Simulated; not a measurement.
Single-point calculation of HBr

System: HBr.
Method: RKS PBE0-D4/def2-TZVPPD.

The input adds 6 ghost centres (basis functions without nuclei or electrons, not drawn) at the places of a partner molecule, so the energy is that in the basis of the pair. The geometry: rigid move from PBE0-D4/def2-TZVP.

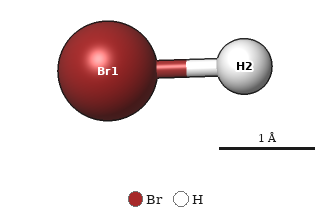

*The structure as given in the input (ball-and-stick view, seen at a tilt; atoms are numbered from 1 in the order of the input).*

## The input
```yaml
crystal:
  periodic: [false, false, false]
  atoms:
    - {symbol: Br, position_ang: [0.817768, 1.251798, -4.045518]}
    - {symbol: H, position_ang: [0.547361, 0.832285, -2.694425]}
basis:
  gaussian:
    orbitals: "def2-TZVPPD.json"
    ghost_atoms:
      - {symbol: C, position_ang: [-0.644465, -0.981942, 3.177094]}
      - {symbol: C, position_ang: [-0.366661, -0.563728, 1.819810]}
      - {symbol: N, position_ang: [-0.146540, -0.232267, 0.744090]}
      - {symbol: H, position_ang: [-0.729676, -2.068580, 3.221317]}
      - {symbol: H, position_ang: [0.162572, -0.661663, 3.837482]}
      - {symbol: H, position_ang: [-1.580493, -0.537958, 3.518756]}
hamiltonian: {xc: pbe0, dispersion: d4}
```

Hardware: 4 threads of AMD EPYC, 15 GiB of memory available, shared host.

Launched with:
```bash
dft run in.yaml --threads 4 --pin off --events-out ev --progress --plain --max-ram 9574MiB
```

## The program's output
```
Functional definition: PBE0
  name "PBE0"
  cite "Adamo & Barone, J. Chem. Phys. 110, 6158 (1999) doi:10.1063/1.478522"
  cite "Perdew, Burke & Ernzerhof, Phys. Rev. Lett. 77, 3865 (1996) doi:10.1103/PhysRevLett.77.3865"
  parent pbe
  parameter a = 0.25
  parameter kappa = 0.804
  parameter beta = 0.06672455060314922
  exchange = (1 - a)*pbe_x(kappa = kappa, mu = beta*pi^2/3) + a*exact_x
  correlation = pbe_c(beta = beta)
1176 factors; their error is unknown
mean field evaluation 1: about -70054.1871 eV, gradient 6.6e0 eV
mean field evaluation 2: about -70054.2498 eV, gradient 3.8e0 eV
mean field evaluation 4: about -70054.2920 eV, gradient 7.9e-2 eV
mean field evaluation 8: about -70054.6134 eV, gradient 2.0e-2 eV
mean field -70054.61340025 eV, -2574.4595577369 hartree, gradient 6.8e-5 eV, S^2 0.000000; 0 other end points of the search recorded, 0 dependent functions left out
reference -70054.61342925 eV, -2574.4595588026 hartree; 18, 18 occupied and 218, 218 virtual orbitals, 1176 factors
Total energy: -70054.61895511 eV, -2574.4597618741 hartree
```

## Summary

| quantity | value |
| --- | --- |
| outcome | converged |
| total energy | −70054.6190 eV |
| mean-field energy | −70054.6134 eV |
| dispersion energy | −0.0055 eV |
| SCF solution under orbital rotations | stable |
| wall time | 0.7 s (CPU time 2.3 s) |
| peak memory | 0.48 GiB |
